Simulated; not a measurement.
# SnO2 (P4_2/mnm): the host for defect calculations, part 2 of 2

Aim: the runs on the perfect crystal SnO2 (P4_2/mnm) that a defect calculation needs first.

Plane-wave PAW DFT, r2SCAN; single point of the host's primitive cell on a dense mesh; PAW set soft_1 (the session's first sound run).

So far: The structure; Primitive cell on a dense mesh; Self-consistent run; Defect free supercell relaxed from its symmetric sites.

## Step 5: Defect free supercell relaxed from displaced atoms

This step: plane-wave PAW DFT, r2SCAN; relaxation of the defect-free supercell from random displacements, a test of the host's stability; PAW set soft_1.

The input, pristine.rattled/input.yaml:

```yaml
crystal:
  lattice:
    - [4.7577515366, 4.7577515366, 0.0]
    - [-4.7577515366, 4.7577515366, 0.0]
    - [0.0, 0.0, 6.4013629297]
  atoms:
    - { symbol: Sn, position: [0.0, 0.5, 0.25] }
    - { symbol: Sn, position: [0.5, 0.0, 0.25] }
    - { symbol: Sn, position: [0.0, 0.0, 0.0] }
    - { symbol: Sn, position: [0.5, 0.5, 0.0] }
    - { symbol: O, position: [0.0, 0.8059427668, 0.25] }
    - { symbol: O, position: [0.5, 0.3059427668, 0.25] }
    - { symbol: O, position: [0.0, 0.1940572332, 0.25] }
    - { symbol: O, position: [0.5, 0.6940572332, 0.25] }
    - { symbol: O, position: [0.3059427668, 0.0, 0.0] }
    - { symbol: O, position: [0.8059427668, 0.5, 0.0] }
    - { symbol: O, position: [0.1940572332, 0.5, 0.0] }
    - { symbol: O, position: [0.6940572332, 0.0, 0.0] }
    - { symbol: Sn, position: [0.0, 0.5, 0.75] }
    - { symbol: Sn, position: [0.5, 0.0, 0.75] }
    - { symbol: Sn, position: [0.0, 0.0, 0.5] }
    - { symbol: Sn, position: [0.5, 0.5, 0.5] }
    - { symbol: O, position: [0.0, 0.8059427668, 0.75] }
    - { symbol: O, position: [0.5, 0.3059427668, 0.75] }
    - { symbol: O, position: [0.0, 0.1940572332, 0.75] }
    - { symbol: O, position: [0.5, 0.6940572332, 0.75] }
    - { symbol: O, position: [0.3059427668, 0.0, 0.5] }
    - { symbol: O, position: [0.8059427668, 0.5, 0.5] }
    - { symbol: O, position: [0.1940572332, 0.5, 0.5] }
    - { symbol: O, position: [0.6940572332, 0.0, 0.5] }
basis:
  ecutwfc: 500
  xc_grid: 2
hamiltonian:
  xc: r2scan
  pseudopotentials: { kind: paw, paw: { folder: soft_1 } }
kpoints:
  mp_grid: { grid: [1, 1, 1], shift: [0.25, 0.25, 0.25] }
scf:
  occupations: { method: fermi_dirac, width: 0.01 }
  max_iter: 80
output:
  forces: true
relax:
  f_tol: 0.01
  max_steps: 120
  random_displacement: { amplitude: 0.08, seed: 5416 }
checkpoint:
  write: "../pristine.rattled.run"
  compress: false
  write_wavefunctions: false
  write_every: 100000
```

Launch:

```console
dft run input.yaml --threads 4 --pin off --max-ram 7536MiB --backend cpu --events-out ev --progress --plain --runs-dir out
```

Numbers of over 12 decimals in the logs are rounded to 6 here.

Output:

```text
[...]
Crystal: 24 atoms, lattice volume = 289.805 Å³
Basis set: ecut = 500 eV, 7367 PW (Γ), exchange–correlation on 100×100×96 points (8 copies of the dense FFT grid, shifted against one another)
Bands: 128, of which v1, the nominal top of the filled ones, is band 104 counted from 1 (103 counted from 0)
Symmetry: 1 space group operations
k-points: 1
[...]
SCF iter   1: F=—  HF=-57409.859970 eV  |F-HF|=—  |Δ(HF+E_count)|=         —  Δρ=8.36e-2  dr2=1.63e1  dr2_τ=2.09e0  ethr=3.10e-3  ⟨swp⟩=6.0  Hψ=498  notcnv=0
[...]
SCF iter   9: F=-57408.846667 eV  HF=-57408.846667 eV  |F-HF|=3.44e-8  |Δ(HF+E_count)|=   4.25e-7  Δρ=6.48e-6  dr2=9.47e-8  dr2_τ=6.85e-9  ethr=1.20e-9  ⟨swp⟩=5.0  Hψ=401  notcnv=0
SCF 1 converged in 9 iterations: F = -57408.846667 eV  dr2 = 9.47e-8
[...]
relax step   1: F+E_penalty+E_count = -57408.84666688 eV  Δ(F+E_penalty+E_count) = +0.000e0 eV  max|allowed force component| = 2.806e0 eV/Å  Δτ_max = 0.0000 Å  (9 SCF iters, dr2 threshold 2.50e-6 eV, accepted)
[...]
relax step   2: F+E_penalty+E_count = -57410.04392350 eV  Δ(F+E_penalty+E_count) = -1.197e0 eV  max|allowed force component| = 1.239e0 eV/Å  Δτ_max = 0.1212 Å  (7 SCF iters, dr2 threshold 1.00e-4 eV, accepted)
relax step   3: F+E_penalty+E_count = -57410.30103415 eV  Δ(F+E_penalty+E_count) = -2.571e-1 eV  max|allowed force component| = 1.950e-2 eV/Å  Δτ_max = 0.0733 Å  (6 SCF iters, dr2 threshold 9.59e-5 eV, accepted)
relax step   4: F+E_penalty+E_count = -57410.30103727 eV  Δ(F+E_penalty+E_count) = -3.124e-6 eV  max|allowed force component| = 1.966e-2 eV/Å  Δτ_max = 0.0000 Å  (4 SCF iters, accepted)
relax step   5: F+E_penalty+E_count = -57410.30262167 eV  Δ(F+E_penalty+E_count) = -1.584e-3 eV  max|allowed force component| = 1.883e-2 eV/Å  Δτ_max = 0.0152 Å  (7 SCF iters, accepted)
relax step   6: F+E_penalty+E_count = -57410.30274562 eV  Δ(F+E_penalty+E_count) = -1.240e-4 eV  max|allowed force component| = 7.369e-3 eV/Å  Δτ_max = 0.0028 Å  (5 SCF iters, dr2 threshold 3.25e-7 eV, accepted)
[...]
SCF iter   2: F=-57410.302746 eV  HF=-57410.302746 eV  |F-HF|=2.11e-8  |Δ(HF+E_count)|=   1.81e-8  Δρ=3.56e-6  dr2=3.55e-8  dr2_τ=2.33e-9  ethr=4.81e-11  ⟨swp⟩=3.0  Hψ=433  notcnv=0
SCF 7 converged in 2 iterations: F = -57410.302746 eV  dr2 = 3.55e-8
relax step   7: F+E_penalty+E_count = -57410.30274564 eV  Δ(F+E_penalty+E_count) = -2.318e-8 eV  max|allowed force component| = 7.390e-3 eV/Å  Δτ_max = 0.0000 Å  (2 SCF iters, accepted)
[...]
SCF iter   2: F=-57410.302746 eV  HF=-57410.302746 eV  |F-HF|=9.91e-9  |Δ(HF+E_count)|=   1.52e-8  Δρ=2.31e-6  dr2=1.51e-8  dr2_τ=7.36e-10  ethr=1.71e-11  ⟨swp⟩=3.0  Hψ=340  notcnv=0
SCF 8 converged in 2 iterations: F = -57410.302746 eV  dr2 = 1.51e-8
SCF converged after 2 iterations
Free energy (F): -57410.302746 eV
[...]
Internal energy: -57410.302746 eV  (E = F + TS)
E sigma→0 (E₀):  -57410.302746 eV
Fermi energy:    10.590959 eV
[...]
--- Forces (eV/Å), atoms counted from 1 ---
  atom   1  Sn    -0.00309487     0.00118033     0.00739534
  atom   2  Sn     0.00213890     0.00114797     0.00132536
  atom   3  Sn    -0.00556512     0.00433063     0.00477898
  atom   4  Sn     0.00101817    -0.00286586    -0.00073176
  atom   5  O      0.00295023    -0.00429591    -0.00412050
  atom   6  O     -0.00033549     0.00339785     0.00302614
  atom   7  O      0.00254621    -0.00386582    -0.00560334
  atom   8  O     -0.00229509     0.00567549    -0.00165070
  atom   9  O     -0.00171865    -0.00365846    -0.00119600
  atom  10  O      0.00315226     0.00117133     0.00214167
  atom  11  O      0.00007693     0.00249599    -0.00641685
  atom  12  O      0.00034632    -0.00236235     0.00259631
  atom  13  Sn    -0.00191466    -0.00010620     0.00107613
  atom  14  Sn     0.00352782    -0.00212181    -0.00167606
  atom  15  Sn     0.00447909     0.00064870     0.00710426
  atom  16  Sn     0.00289402     0.00208372    -0.00079655
  atom  17  O      0.00400365    -0.00060610    -0.00488398
  atom  18  O     -0.00439163    -0.00112002    -0.00011926
  atom  19  O      0.00168335     0.00067292    -0.00082162
  atom  20  O     -0.00680024    -0.00117709     0.00540732
  atom  21  O     -0.00432400    -0.00191540     0.00131736
  atom  22  O     -0.00182761    -0.00132053    -0.00584720
  atom  23  O      0.00053984     0.00196849    -0.00002973
  atom  24  O     -0.00021315     0.00040555    -0.00241966
  max |Σ_I F_I| component: 3.12e-3 eV/Å
--- Relaxed structure (7 steps of the walk, 7 accepted, 0 SCFs on fresh bases) ---
  F+E_penalty+E_count = -57410.30274564 eV   max|allowed force component| = 7.390e-3 eV/Å
  atoms:
    - { symbol: Sn, position: [-0.000507, 0.500398, 0.249835] }
    - { symbol: Sn, position: [0.499491, 0.000324, 0.249852] }
    - { symbol: Sn, position: [-0.000469, 0.000314, -0.000149] }
    - { symbol: Sn, position: [0.499502, 0.500397, -0.000165] }
    - { symbol: O, position: [0.002052, 0.806388, 0.250060] }
    - { symbol: O, position: [0.501926, 0.306269, 0.249903] }
    - { symbol: O, position: [-0.002952, 0.194479, 0.249742] }
    - { symbol: O, position: [0.496907, 0.694346, 0.249765] }
    - { symbol: O, position: [0.305496, 0.002836, -3.855357265138973e-5] }
    - { symbol: O, position: [0.805428, 0.502994, -1.8954496418754785e-5] }
    - { symbol: O, position: [0.193532, 0.497888, -0.000227] }
    - { symbol: O, position: [0.693579, -0.002127, -0.000255] }
    - { symbol: Sn, position: [-0.000515, 0.500398, 0.749859] }
    - { symbol: Sn, position: [0.499542, 0.000360, 0.749861] }
    - { symbol: Sn, position: [-0.000512, 0.000486, 0.499842] }
    - { symbol: Sn, position: [0.499472, 0.500276, 0.499838] }
    - { symbol: O, position: [0.001949, 0.806372, 0.749989] }
    - { symbol: O, position: [0.502113, 0.306285, 0.749997] }
    - { symbol: O, position: [-0.003038, 0.194450, 0.749794] }
    - { symbol: O, position: [0.497172, 0.694369, 0.749646] }
    - { symbol: O, position: [0.305486, 0.002831, 0.499992] }
    - { symbol: O, position: [0.805459, 0.502835, 0.500002] }
    - { symbol: O, position: [0.193525, 0.497816, 0.499764] }
    - { symbol: O, position: [0.693554, -0.002108, 0.499729] }
```

It took 19 s on 4 threads of Arm Neoverse V1, shared host; peak memory 0.58 GiB.

The steps of the relaxation:

```tsv
step	energy less that of the first step (eV)	largest force component (eV/Å)
1	0.0000	2.8064
2	-1.1973	1.2387
3	-1.4544	0.0195
4	-1.4544	0.0197
5	-1.4560	0.0188
6	-1.4561	0.0074
7	-1.4561	0.0074
```

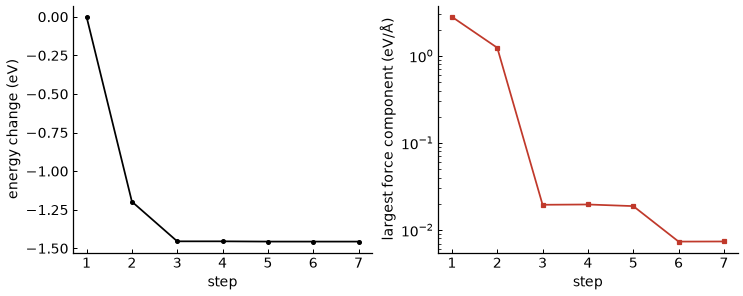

Energy and largest force along the relaxation.

The atoms that moved most (Å, from the sites as typed, ahead of the random displacement, the mean shift of all atoms taken out):

```tsv
atom	dx	dy	dz	length
O10	-0.013	0.012	0.001	0.018
O18	0.013	0.012	0.001	0.018
O8	-0.012	-0.013	-0.001	0.018
O23	0.012	-0.012	-0.001	0.017
O5	0.012	0.012	0.001	0.017
O19	-0.012	-0.012	0.000	0.017
O12	0.012	-0.012	-0.001	0.017
O11	0.012	-0.012	-0.001	0.017
```

The relaxed structure:

```xyz
24
Lattice="4.7578 4.7578 0.0000 -4.7578 4.7578 0.0000 0.0000 0.0000 6.4014" Properties=species:S:1:pos:R:3 pbc="T T T"
Sn   -2.3832    2.3784    1.5993
Sn    2.3749    2.3780    1.5994
Sn   -0.0037   -0.0007   -0.0010
Sn   -0.0043    4.7573   -0.0011
O    -3.8268    3.8464    1.6007
O     0.9309    3.8452    1.5997
O    -0.9393    0.9112    1.5987
O    -0.9394    5.6677    1.5988
O     1.4400    1.4670   -0.0002
O     1.4389    6.2251   -0.0001
O    -1.4480    3.2896   -0.0015
O     3.3100    3.2898   -0.0016
Sn   -2.3832    2.3783    4.8001
Sn    2.3750    2.3784    4.8001
Sn   -0.0047   -0.0001    3.1997
Sn   -0.0038    4.7566    3.1996
O    -3.8272    3.8458    4.8009
O     0.9317    3.8462    4.8010
O    -0.9396    0.9107    4.7997
O    -0.9382    5.6691    4.7988
O     1.4400    1.4669    3.2006
O     1.4398    6.2245    3.2007
O    -1.4477    3.2892    3.1992
O     3.3098    3.2897    3.1989
```

The relaxation ends 61 meV an atom lower than the displaced start, with a largest force component of 0.0074 eV/Å.

## Step 6: What came out

```
supercell relaxed in its symmetry less the displaced and relaxed one : 0.000 eV
energy an atom at one point at (¼, ¼, ¼) less that on the dense mesh : -0.001 eV
```

Step 4: From the first step to the last the energy fell by 0.002 eV, and the largest move was 0.017 Å (O20 and 15 other atoms alike). Step 5: The energy fell by 1.456 eV from the randomly displaced start; against the sites as typed, O10 ends farthest off, by 0.02 Å, once the mean shift is taken out. The displaced cell ends within 0.01 eV of the symmetric one relaxed in its symmetry, so no lower structure shows in this supercell. All at zero temperature.

[Logs are printed without paths, hosts, clocks, repeated set-up lines and the standing remarks that a program may print on its own settings, such as how far it seeks lower states.]

[Hosts, paths, dates, database ids (printed as entryN), source tags and the programs' standing remarks are cut or masked in the printed files.]

[Runs of the host that timed out are not shown.]

[For some hosts the program warned that the k-mesh of the response run may be too coarse for force constants and the static dielectric constant; such warnings are not always shown.]

[The program warned that the k-mesh of a response run behind this text may be too coarse: force constants, and the static dielectric constant and all else formed from them, are not shown converged.]
